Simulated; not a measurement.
**HgTe: 9 runs along one coordinate**

System: HgTe (Fm-3m, 2 atoms in the cell).
Method: DFT, PBE, all-electron PAW with datasets made for the crystal, scalar-relativistic, no spin polarisation.

The 9 runs differ only in the geometry, by an even scaling of the cell at fixed fractional positions. The structure derives from an entry of the Crystallography Open Database.

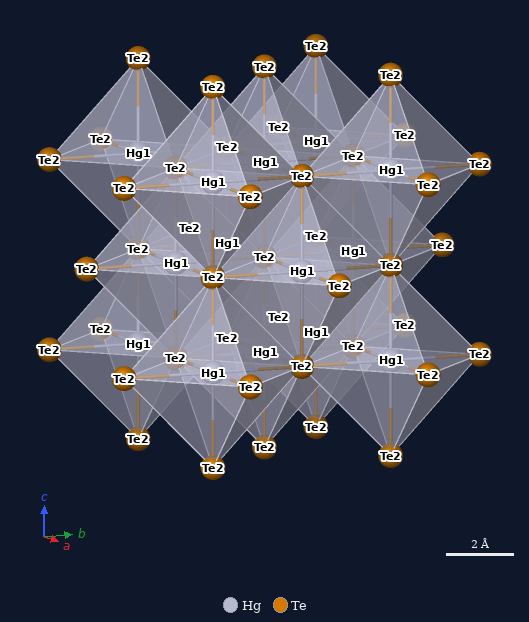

Figure 1. The structure of run 5 (polyhedral view of the cell 4 times as large as that of the calculation, set on its symmetry axes, seen slightly off an axis; polyhedra are completed across the faces of the cell; atoms are numbered from 1 in the order of the input).

## Input of run 5
```yaml
crystal:
  lattice:
    - [0.0, 2.911729024, 2.911729024]
    - [2.911729024, 0.0, 2.911729024]
    - [2.911729024, 2.911729024, 0.0]
  atoms:
    - { symbol: Hg, position: [0.0, 0.0, 0.0] }
    - { symbol: Te, position: [0.5, 0.5, 0.5] }
kpoints:
  mp_grid: { grid: [10, 10, 10] }
scf:
  occupations: { method: fermi_dirac, width: 0.08 }
hamiltonian:
  xc: pbe
  pseudopotentials: { kind: all_electron, datasets: crystal }
output:
  forces: true
  stress: true
  eigenvalues: true
  efg: { contact_densities: true }
```

Command:
```bash
dft run input.yaml --threads 1 --pin off --max-ram 3072MiB --backend cpu --events-out ev --progress --plain --runs-dir out
```

Lattice vectors (Å) and fractional positions of run 5:
```
   0.000000    2.911729    2.911729
   2.911729    0.000000    2.911729
   2.911729    2.911729    0.000000
Hg  0.000000  0.000000  0.000000
Te  0.500000  0.500000  0.500000
```

Run 4 differs from it as follows:
```diff
-    - [0.0, 2.911729024, 2.911729024]
-    - [2.911729024, 0.0, 2.911729024]
-    - [2.911729024, 2.911729024, 0.0]
+    - [0.0, 2.9018920266, 2.9018920266]
+    - [2.9018920266, 0.0, 2.9018920266]
+    - [2.9018920266, 2.9018920266, 0.0]
```

## Results, with one run withheld

| run | volume per atom (Å³) | free energy per atom, from the lowest run given (meV) | pressure (GPa) |
| --- | --- | --- | --- |
| 1 | 23.439 | 199.47 | 17.30 |
| 2 | 23.452 | 198.13 | 17.23 |
| 3 | 23.938 | 149.71 | 14.72 |
| 4 | 24.437 | ? | ? |
| 5 | 24.686 | 89.04 | 11.36 |
| 6 | 25.185 | 56.78 | 9.40 |
| 7 | 25.434 | 42.85 | 8.51 |
| 8 | 25.933 | 18.99 | 6.85 |
| 9 | 26.432 | 0.00 | 5.38 |

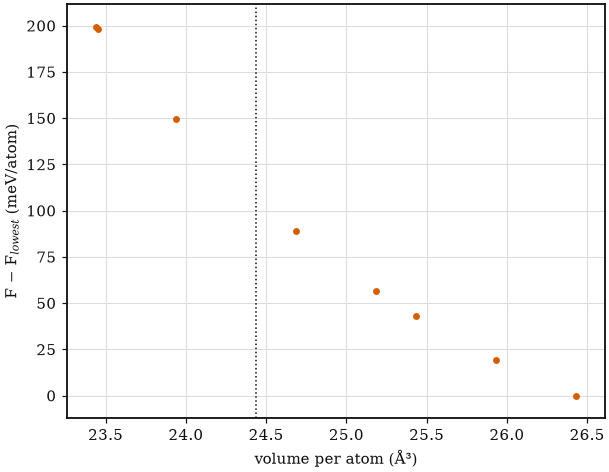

Figure 2. Free energy per atom of the runs given; the dotted line marks run 4.

Estimate the energy of run 4 from the others.

A cubic polynomial in V^(−2/3) (the Birch–Murnaghan form), fitted to the 8 runs given, misses them by at most 0.03 meV per atom. With x = V^(−2/3) − 0.11767 Å⁻², it reads F = 82.888 + 21675 x + 1.0313e+06 x² + 4.9168e+06 x³ (meV per atom). At run 4 it gives 107.51 meV per atom, and the run itself gives 107.53. The slope of the fit gives a pressure −dF/dV of 12.42 GPa there, and the run prints 12.42 GPa. The fit has no minimum inside this range.

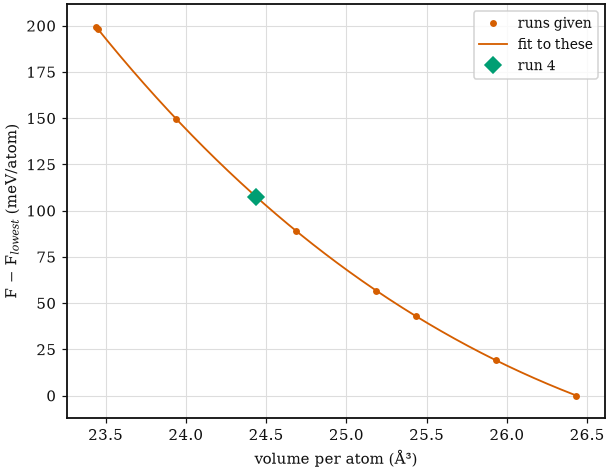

Figure 3. The fit and the withheld run.

## Output, shortened to warnings, some set-up lines, iterations and results (run 4)
```
Basis set: ecut = 260 eV, 459 PW (Γ), exchange–correlation on 48×48×48 points (8 copies of the dense FFT grid, shifted against one another)
Symmetry: 48 space group operations
k-points: 47 of 1000
Initial density: superposition of atomic densities (neutral atoms: chi_scale 0, normalization atom)
[...]
SCF iter   1: F=—  HF=-718714.212199 eV  |F-HF|=—  |Δ(HF+E_count)|=         —  Δρ=2.86e-2  dr2=7.36e-1  ethr=5.17e-3  ⟨swp⟩=4.0  Hψ=3773  notcnv=0
SCF iter   2: F=—  HF=-718714.037781 eV  |F-HF|=—  |Δ(HF+E_count)|=   1.74e-1  Δρ=1.44e-2  dr2=1.81e-1  ethr=4.09e-3  ⟨swp⟩=2.4  Hψ=1243  notcnv=0
SCF iter   3: F=—  HF=-718713.984256 eV  |F-HF|=—  |Δ(HF+E_count)|=   5.35e-2  Δρ=3.44e-3  dr2=6.37e-3  ethr=3.54e-5  ⟨swp⟩=2.4  Hψ=2692  notcnv=0
SCF iter   4: F=—  HF=-718713.985897 eV  |F-HF|=—  |Δ(HF+E_count)|=   1.64e-3  Δρ=2.31e-3  dr2=1.51e-3  ethr=3.54e-5  ⟨swp⟩=3.0  Hψ=1292  notcnv=0
SCF iter   5: F=—  HF=-718713.987185 eV  |F-HF|=—  |Δ(HF+E_count)|=   1.29e-3  Δρ=7.23e-4  dr2=1.64e-4  ethr=8.39e-6  ⟨swp⟩=3.0  Hψ=1138  notcnv=0  defer=1
SCF iter   6: F=—  HF=-718713.987248 eV  |F-HF|=—  |Δ(HF+E_count)|=   6.22e-5  Δρ=1.56e-4  dr2=1.21e-5  ethr=9.11e-7  ⟨swp⟩=3.0  Hψ=1464  notcnv=0
SCF iter   7: F=—  HF=-718713.987260 eV  |F-HF|=—  |Δ(HF+E_count)|=   1.23e-5  Δρ=7.52e-5  dr2=2.81e-6  ethr=6.72e-8  ⟨swp⟩=2.6  Hψ=1082  notcnv=0
SCF iter   8: F=-718713.987259 eV  HF=-718713.987259 eV  |F-HF|=1.00e-8  |Δ(HF+E_count)|=   8.68e-7  Δρ=9.95e-6  dr2=3.13e-8  ethr=1.56e-8  ⟨swp⟩=3.0  Hψ=2921  notcnv=0
SCF iter   9: F=—  HF=-718713.987259 eV  |F-HF|=—  |Δ(HF+E_count)|=   1.28e-9  Δρ=9.83e-6  dr2=2.99e-8  ethr=1.00e-12  ⟨swp⟩=1.4  Hψ=631  notcnv=0
SCF iter  10: F=-718713.987259 eV  HF=-718713.987259 eV  |F-HF|=1.07e-8  |Δ(HF+E_count)|=  1.16e-10  Δρ=3.35e-6  dr2=8.41e-9  ethr=1.00e-12  ⟨swp⟩=4.0  Hψ=1608  notcnv=0
SCF 1 converged in 10 iterations: F = -718713.987259 eV  dr2 = 8.41e-9
  Residual-converged pass: the last iteration was solved by the pass's rule, and is the pass (adopted: true)  max |occ|·‖R‖ = 5.2e-6 eV (tolerance 5.3e-6 eV)  dr2=8.41e-9  dr2_onsite=5.76e-9
SCF converged after 10 iterations
Free energy (F): -718713.987259 eV
Harris-Foulkes:  -718713.987259 eV  (|F-HF|=1.07e-8)
Internal energy: -718713.975126 eV  (E = F + TS)
E sigma→0 (E₀):  -718713.981192 eV
Entropy (-TS):   -0.012133 eV (-6.066 meV/atom)
Past the cutoff: the bands carry plane waves up to 1.75 times it, of which those up to 1.5 times it add -0.000205 eV an atom, each by itself; the spheres take 0.000290 eV an atom off the energy for waves past 1.75 times it
By the cutoff:   a pressure is off by up to 0.007 GPa (1.2 times the spheres' own share and the shells' term, over an atom's volume, and 0.004 GPa: a bound that held against runs at twice the plane waves)
Past the cutoffs: a stress includes 0.0013 GPa for waves and charges beyond them, in addition to the slope of what the spheres take
In the spheres:  the bands' charges fall short by 8.5e-7 e at most (sound up to 1e-3), those of shells solved beside the bands by 3.5e-7 e (sound up to 5e-4)
Fermi energy:    16.901404 eV
--- Per-component energies (eV) ---
  E_band       = 189.364150
  E_kinetic    = 254.556916
  E_local      = -3481.259348  (includes V_loc(G=0)·N_el)
  E_nonlocal   = 309.892818
  E_hartree    = 1733.174129
  E_xc         = -179.662988
  E_vxc        = -198.470195  (∫ρ·V_xc dr)
  E_paw        = -724622.835605  (= ΣΔE_a)
  E_vpaw       = -12030.186761  (= ΣTr[D̂ρ^β])
  E_ewald      = -4596.320723
  E_smearing   = -0.012133  (= −TS)
  E_closure    = 11868.479675  (closes the sum)
  Σ components = -718713.987259   (vs F -718713.987259, Δ=0.00e0)
  The terms above E_closure are by the made datasets' own strengths, without shells solved beside the bands.
--- Forces (eV/Å), atoms counted from 1 ---
  atom   1  Hg    -0.00000000    -0.00000000     0.00000000
  atom   2  Te     0.00000000    -0.00000000     0.00000000
  max |Σ_I F_I| component: 9.73e-30 eV/Å
--- Stress (GPa, compression-positive) ---
       12.418379      -0.000000       0.000000
       -0.000000      12.418379       0.000000
       -0.000000       0.000000      12.418379
  P = ⅓ Tr σ = 12.4184 GPa (124.184 kbar)
  It holds what live shells' own plane waves past their cutoff add
--- PAW observables at the nuclei: V_zz in 10²¹ V/m², potentials from the cell's mean, atoms counted from 1 ---
  atom   1  Hg V_zz =    +0.000000   η = 0.0000   by run symmetry: forbidden
            electrostatic potential = -16794.334862 V   contact ρ = 14120667.472142 e/Å³
  atom   2  Te V_zz =    -0.000000   η = 0.0000   by run symmetry: forbidden
[...]
```

The program warns: the field gradients leave out spin–orbit coupling. Spin–orbit coupling is left out, which matters for Hg.

Timing: 9 timed runs behind this (inputs of 2 atoms) needed 4.1 to 6.1 s of wall time each (median 4.6 s), on one thread of Intel Xeon 6975P-C (Granite Rapids). The hosts were shared, so the times are rough. The program was a development build.
